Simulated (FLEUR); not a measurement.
# Magnetic state of MnSb from several starts

Wanted: the moments of MnSb and the energy of each order that was tried.

Method: PBEsol; all-electron FLAPW, Dirac cores, scalar-relativistic bands, in FLEUR MaX-R8.1.

The database entry behind the starting cell differs from later determinations by our own check (a about 0.5 % long), so it need not match the best structure at ambient conditions.

**1. The structure**

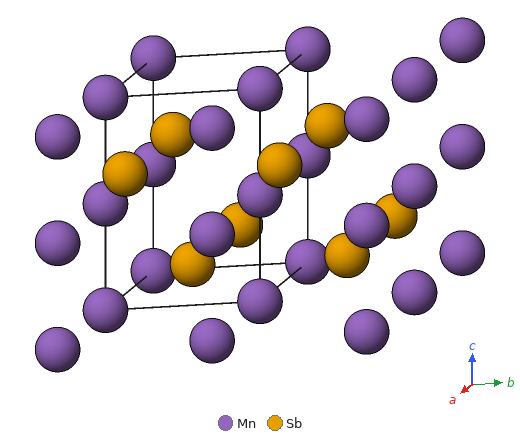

The cell as given, slightly off an axis (manganese purple, antimony orange). 2×2×1 cells are drawn. Some periodic images of atoms are drawn too.

As a file:

```xyz
4
Lattice="4.1500 0.0000 0.0000 -2.0750 3.5940 0.0000 0.0000 0.0000 5.7800" Properties=species:S:1:pos:R:3 pbc="T T T"
Mn    0.0000    0.0000    0.0000
Mn    0.0000    0.0000    2.8900
Sb    0.0000    2.3960    1.4450
Sb    2.0750    1.1980    4.3350
```

**2. Run 1 (ferro ++)**

The parallel start comes first: it shows whether parallel moments hold.

inpgen writes inp.xml from crystal.txt; cutoffs, mixing, functional, smearing and local orbitals are then set in the file. The k list default-1 (kpts.xml, not shown) is a Γ-centred 8×8×8 mesh; where the ranks do not divide the number of points, some are split in two of half the weight.

inp.xml reads:

```
<?xml version="1.0" encoding="UTF-8" standalone="no"?>
<fleurInput fleurInputVersion="0.39">
   <comment>
      MnSb
   </comment>
   <calculationSetup>
      <cutoffs Kmax="3.6" Gmax="10.8" GmaxXC="10.8" numbands="0"/>
      <scfLoop itmax="90" minDistance="0.00002" maxIterBroyd="15" imix="Anderson" alpha="0.05" precondParam="0.0" spinf="2.0" sdNocoIR="T"/>
      <coreElectrons ctail="T" frcor="F" kcrel="1" coretail_lmax="0"/>
      <xcFunctional name="PBEs" relativisticCorrections="F"/>
      <magnetism jspins="2"/>
      <soc l_soc="F" theta="0.0" phi="0.0" spav="F"/>
      <expertModes spex="0" secvar="F"/>
      <geometryOptimization l_f="F" forcealpha="1.0" forcemix="BFGS" epsdisp="0.00001" epsforce="0.00001"/>
      <ldaU l_linMix="F" mixParam="0.05" spinf="1.0"/>
   </calculationSetup>
   <cell>
      <bzIntegration valenceElectrons="60.0" mode="hist" fermiSmearingEnergy="0.00183747">
         <kPointListSelection listName="default-1"/>
         <xi:include xmlns:xi="http://www.w3.org/2001/XInclude" href="kpts.xml"> </xi:include>
      </bzIntegration>
      <xi:include xmlns:xi="http://www.w3.org/2001/XInclude" href="sym.xml"> </xi:include>
      <bulkLattice scale="1.0">
         <bravaisMatrix>
            <row-1>    7.8423634170900005     0.0000000000000000     0.0000000000000000</row-1>
            <row-2>   -3.9211817085450003     6.7916859448994336     0.0000000000000000</row-2>
            <row-3>    0.0000000000000000     0.0000000000000000    10.9226170001879996</row-3>
         </bravaisMatrix>
      </bulkLattice>
   </cell>
   <atomSpecies>
      <species name="Manganese 3.500" element="Mn" atomicNumber="25">
         <mtSphere radius="2.58" gridPoints="853" logIncrement="0.014"/>
         <atomicCutoffs lmax="10" lnonsphr="8"/>
         <electronConfig flipSpins="F">
            <coreConfig>(1s1/2) (2s1/2) (2p1/2) (2p3/2)</coreConfig>
            <valenceConfig>(3s1/2) (3p1/2) (3p3/2) (4s1/2) (3d3/2) (3d5/2)</valenceConfig>
            <stateOccupation state="(3d3/2)" spinUp="1.25" spinDown="0.75"/>
            <stateOccupation state="(3d5/2)" spinUp="3.0" spinDown="0.0"/>
         </electronConfig>
         <energyParameters s="4" p="4" d="3" f="4"/>
         <lo type="SCLO" l="0" n="3" eDeriv="0"/>
         <lo type="SCLO" l="1" n="3" eDeriv="0"/>
      </species>
      <species name="Antimony (Sb)" element="Sb" atomicNumber="51">
         <mtSphere radius="2.58" gridPoints="853" logIncrement="0.015"/>
         <atomicCutoffs lmax="10" lnonsphr="8"/>
         <electronConfig flipSpins="F">
            <coreConfig>(1s1/2) (2s1/2) (2p1/2) (2p3/2) (3s1/2) (3p1/2) (3p3/2) (4s1/2) (3d3/2) (3d5/2) (4p1/2) (4p3/2)</coreConfig>
            <valenceConfig>(5s1/2) (4d3/2) (4d5/2) (5p1/2) (5p3/2)</valenceConfig>
            <stateOccupation state="(5p1/2)" spinUp="0.500000" spinDown="0.500000"/>
            <stateOccupation state="(5p3/2)" spinUp="1.000000" spinDown="1.000000"/>
         </electronConfig>
         <energyParameters s="5" p="5" d="5" f="4"/>
         <lo type="SCLO" l="2" n="4" eDeriv="0"/>
      </species>
   </atomSpecies>
   <atomGroups>
      <atomGroup species="Manganese 3.500">
         <relPos label="                   1">.0000000000 .0000000000 .0000000000</relPos>
         <relPos label="                   2">.0000000000 .0000000000 1.000/2.000</relPos>
         <force calculate="T" relaxXYZ="TTT"/>
      </atomGroup>
      <atomGroup species="Antimony (Sb)">
         <relPos label="                   3">1.000/3.000 -1.000/3.000 1.000/4.000</relPos>
         <relPos label="                   4">-1.000/3.000 1.000/3.000 -1.000/4.000</relPos>
         <force calculate="T" relaxXYZ="TTT"/>
      </atomGroup>
   </atomGroups>
   <output dos="F" band="F" slice="F">
      <bandDOS minEnergy="-.5*Htr" maxEnergy="0.5*Htr" sigma="0.015" storeEVData="T"/>
      <plotting iplot="0" polar="F">
         <plot TwoD="T" vec1="  1.0  0.0  0.0" vec2="  0.0  1.0  0.0" vec3="  0.0  0.0  1.0" zero="  0.0  0.0  0.0" file="plot"/>
      </plotting>
      <moessbauerParams electricFieldGradient="F" isomerShift="T" coreHyperfine="T" valenceHyperfine="T"/>
   </output>
</fleurInput>
```

crystal.txt reads:

```
MnSb
&input film=F cartesian=F /
4.15000000000  0.00000000000  0.00000000000
-2.07500000000  3.59400542570  0.00000000000
0.00000000000  0.00000000000  5.78000000000
1.8897261246
1.0 1.0 1.0

4
25 0.00000000000  0.00000000000  0.00000000000 : 3.500
25 0.00000000000  0.00000000000  0.50000000000 : 3.500
51 0.33333333333  0.66666666667  0.25000000000
51 0.66666666667  0.33333333333  0.75000000000

&kpt div1=8 div2=8 div3=8 gamma=T /
```

The run is started by

```console
$ OMP_NUM_THREADS=1 inpgen -f crystal.txt > inpgen.log  # inp.xml is then edited as shown
$ OMP_NUM_THREADS=1 mpirun -n 4 fleur_MPI > fleur.log
```

The log of the run:

```text
Welcome to FLEUR        (www.flapw.de)
      MaX-Release 8.1          (www.max-centre.eu)

 ========== k-point set info ==========
 Selected k-point list: default-1
 k-point list type: mesh
 0 x 0 x 0
 Number of k points: 52

 ------------Calculation Setup---------------------------
 Number of MPI-tasks      :            4
 Number of PE/node        :            4
 Number of OMP-threads    :            1
 k-points in parallel     :            4
 pe's per k-point         :            1
 No of k-point loops      :           13
 Eigenvalue solver        :       lapack
 Number of basis functions:          511
 Approximate size of matrices (H+S) per k-point:         0.004 GB
 --------------------------------------------------------
 [... lines of the core solver left out ...]
 Iteration:     1   Distance:       8.50198319 me/bohr^3
 [... lines of the core solver left out ...]
 Iteration:     2   Distance:       6.05258646 me/bohr^3
 [... lines of the core solver left out ...]
 Iteration:     3   Distance:       4.24702432 me/bohr^3
 [... lines of the core solver left out ...]
[... rest left out ...]

--- out.xml (last complete iteration) ---
<iteration numberForCurrentRun="   20" overallNumber="   20">
         <energyParameters units="Htr">
            <atomicEP atomType="1" spin="1" branch="4s" branchLowest="-2.69" branchHighest="1.29" value="0.1498576957"/>
            <atomicEP atomType="1" spin="1" branch="4p" branchLowest="-1.54" branchHighest="1.78" value="0.2845728223"/>
            <atomicEP atomType="1" spin="1" branch="3d" branchLowest="-9.99" branchHighest="0.28" value="0.1875713627"/>
            <atomicEP atomType="1" spin="1" branch="4f" branchLowest="-9.99" branchHighest="2.78" value="0.5978941071"/>
            <loAtomicEP atomType="1" spin="1" branch="3s" branchLowest="-26.81" branchHighest="-2.69" value="-2.6906330613"/>
            <loAtomicEP atomType="1" spin="1" branch="3p" branchLowest="-22.63" branchHighest="-1.54" value="-1.5472069285"/>
            <atomicEP atomType="2" spin="1" branch="5s" branchLowest="-5.00" branchHighest="0.59" value="-0.0773509212"/>
            <atomicEP atomType="2" spin="1" branch="5p" branchLowest="-3.28" branchHighest="1.23" value="0.1694706477"/>
            <atomicEP atomType="2" spin="1" branch="5d" branchLowest="-0.75" branchHighest="2.38" value="0.3859171603"/>
            <atomicEP atomType="2" spin="1" branch="4f" branchLowest="-9.99" branchHighest="1.73" value="0.5376020532"/>
            <loAtomicEP atomType="2" spin="1" branch="4d" branchLowest="-18.48" branchHighest="-0.75" value="-0.7740167760"/>
            <atomicEP atomType="1" spin="2" branch="4s" branchLowest="-2.55" branchHighest="1.39" value="0.1787437090"/>
            <atomicEP atomType="1" spin="2" branch="4p" branchLowest="-1.41" branchHighest="1.88" value="0.3050601512"/>
            <atomicEP atomType="1" spin="2" branch="3d" branchLowest="-9.99" branchHighest="0.41" value="0.2914933009"/>
            <atomicEP atomType="1" spin="2" branch="4f" branchLowest="-9.99" branchHighest="2.88" value="0.6114442077"/>
            <loAtomicEP atomType="1" spin="2" branch="3s" branchLowest="-26.75" branchHighest="-2.55" value="-2.5582925506"/>
            <loAtomicEP atomType="1" spin="2" branch="3p" branchLowest="-22.59" branchHighest="-1.41" value="-1.4172464722"/>
            <atomicEP atomType="2" spin="2" branch="5s" branchLowest="-5.00" branchHighest="0.58" value="-0.0862567815"/>
            <atomicEP atomType="2" spin="2" branch="5p" branchLowest="-3.28" branchHighest="1.23" value="0.1589296483"/>
            <atomicEP atomType="2" spin="2" branch="5d" branchLowest="-0.75" branchHighest="2.38" value="0.3747415702"/>
            <atomicEP atomType="2" spin="2" branch="4f" branchLowest="-9.99" branchHighest="1.73" value="0.5263174779"/>
            <loAtomicEP atomType="2" spin="2" branch="4d" branchLowest="-18.48" branchHighest="-0.75" value="-0.7750805441"/>
         </energyParameters>
         <bandgap value="0.0132616830" units="eV"/>
         <sumValenceSingleParticleEnergies value="-40.4736714644" units="Htr"/>
         <FermiEnergy value="0.2782590748" units="Htr"/>
         <valenceDensity>
            <mtCharges spin="1">
               <mtCharge atomType="1" total="8.8035703" s="1.2232731" p="3.2201790" d="4.3463151" f="0.0112695"/>
               <mtCharge atomType="2" total="6.4355136" s="0.6719719" p="0.7302207" d="5.0165876" f="0.0132059"/>
            </mtCharges>
            <mtCharges spin="2">
               <mtCharge atomType="1" total="5.3249715" s="1.1757984" p="3.1912746" d="0.9443483" f="0.0109566"/>
               <mtCharge atomType="2" total="6.5795844" s="0.6613572" p="0.9078264" d="5.0030541" f="0.0060155"/>
            </mtCharges>
            <spinDependentCharge spin="1" total="33.3485069" interstitial="2.8703389" mtSpheres="30.4781680"/>
            <spinDependentCharge spin="2" total="26.6514931" interstitial="2.8423813" mtSpheres="23.8091119"/>
            <totalCharge value="59.9999999999"/>
         </valenceDensity>
         <allElectronCharges>
            <spinDependentCharge spin="1" total="79.3485152" interstitial="2.8711992" mtSpheres="76.4773160"/>
            <spinDependentCharge spin="2" total="72.6514847" interstitial="2.8432508" mtSpheres="69.8082340"/>
            <totalCharge value="151.9999999751"/>
         </allElectronCharges>
         <magneticMomentsInMTSpheres units="muBohr">
            <globalMagMoment atomType="1" vec="0.00000   0.00000   3.47861"/>
            <localMagMoment atomType="1" vec="0.00000   0.00000   3.47861"/>
            <globalMagMoment atomType="2" vec="0.00000   0.00000  -0.14407"/>
            <localMagMoment atomType="2" vec="0.00000   0.00000  -0.14407"/>
         </magneticMomentsInMTSpheres>
         <moessbauerParams unitsHFF="kG" unitsIS="e/bohr^3" unitsEFG="Htr/bohr^2">
            <coreHyperfineField atomType="1" hffTotal="-716.93223" isTotal="13018.97936">
               <shell n="1" l="0" hff="-10.27892" isomerShift="11911.64188"/>
               <shell n="2" l="0" hff="-708.42296" isomerShift="1101.82695"/>
               <shell n="2" l="1" hff="1.76965" isomerShift="5.51053"/>
            </coreHyperfineField>
            <coreHyperfineField atomType="2" hffTotal="0.90890" isTotal="212363.33785">
               <shell n="1" l="0" hff="9.82951" isomerShift="184702.91455"/>
               <shell n="2" l="0" hff="-3.43974" isomerShift="21815.15607"/>
               <shell n="2" l="1" hff="0.18084" isomerShift="549.65349"/>
               <shell n="3" l="0" hff="-1.08605" isomerShift="4273.52196"/>
               <shell n="3" l="1" hff="0.01872" isomerShift="116.55916"/>
               <shell n="4" l="0" hff="-5.02215" isomerShift="883.22462"/>
               <shell n="3" l="2" hff="0.00043" isomerShift="0.00002"/>
               <shell n="4" l="1" hff="0.42734" isomerShift="22.30798"/>
            </coreHyperfineField>
            <isomerShift atomType="1" nucleusRadius="0.0000898" averageDensity="13181.41172"/>
            <isomerShift atomType="2" nucleusRadius="0.0001171" averageDensity="212453.00908"/>
         </moessbauerParams>
         <totalEnergy value="   -15276.7579321836" units="Htr">
            <sumOfEigenvalues value="    -9189.8263528224">
               <coreElectrons value="-9149.3526813581"/>
               <valenceElectrons value="-40.4736714644"/>
            </sumOfEigenvalues>
            <densityCoulombPotentialIntegral value="-24634.3055835380"/>
            <densityEffectivePotentialIntegral value="-25209.9606722516"/>
            <chargeDenXCDenIntegral value="-438.2323692800"/>
            <FockExchangeEnergyValence value="0.0000000000"/>
            <FockExchangeEnergyCore value="0.0000000000"/>
            <atomTypeDependentContributions atomType="1">
               <electronNucleiInteractionDifferentMTs value="2763.1287494262"/>
               <MadelungTerm value="-15.3575526393"/>
            </atomTypeDependentContributions>
            <atomTypeDependentContributions atomType="2">
               <electronNucleiInteractionDifferentMTs value="15712.1938382786"/>
               <MadelungTerm value="-50.8269502196"/>
            </atomTypeDependentContributions>
            <tkbTimesEntropy value="0.0006663941"/>
            <freeEnergy value="-15276.7585985777"/>
            <extrapolationTo0K value="-15276.7582653807"/>
         </totalEnergy>
         <densityConvergence units="me/bohr^3">
            <chargeDensity spin="1" distance="0.0000071603"/>
            <chargeDensity spin="2" distance="0.0000096541"/>
            <overallChargeDensity distance="0.0000111108"/>
            <spinDensity distance="0.0000128644"/>
         </densityConvergence>
      </iteration>
```

Run time: 58 s. Hardware: 4 MPI ranks of AMD EPYC 7R13 (Zen 3), shared host; peak memory 0.31 GiB; 3.9 min of CPU time.

Spin moment in the muffin-tin sphere by atom:

```
atom  spin moment in the muffin-tin sphere (μB)
 Mn1                                       3.48
 Mn2                                       3.48
 Sb3                                      -0.14
 Sb4                                      -0.14
```

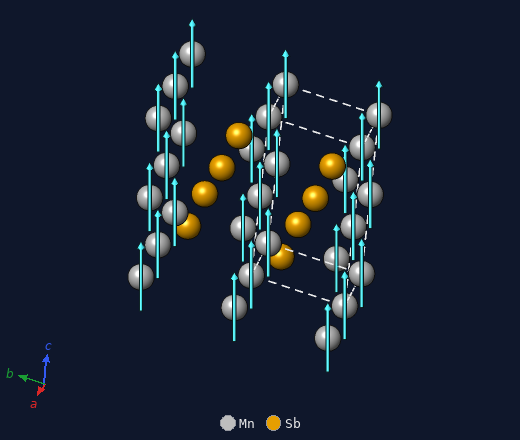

Spin moment in the muffin-tin sphere as arrows, the longest 3.48 μB. Up and down stand for the sign. Arrows give size and sign along the axis of quantisation, drawn up and down the page. 2×2×1 cells are drawn. Some periodic images of atoms are drawn too.

Numbers from this step:

```yaml
free_energy: -415701.7788 eV
program_s_band_gap_on_this_mesh_in_a_metal_only_a_level_spacing: 0.01326 eV
magnetization: 6.697 μB
final_state: ferromagnetic, with opposed induced moments
```

After 20 cycles the largest moment stands at 3.48 μB.

(Continued in part 2 of 3.)

[Logs and program files are shortened in this print: banners, set-up blocks, solver, clock and traceback lines can be left out without a mark of their own.]

[Logs are printed without paths, hosts, clocks, repeated set-up lines and the standing remarks that a program may print on its own settings, such as how far it seeks lower states.]

[Hosts, paths, dates, database ids (printed as entryN), source tags and the programs' standing remarks are cut or masked in the printed files.]

[Where a cell is said to come from a database of computed structures, the database is the Materials Project.]
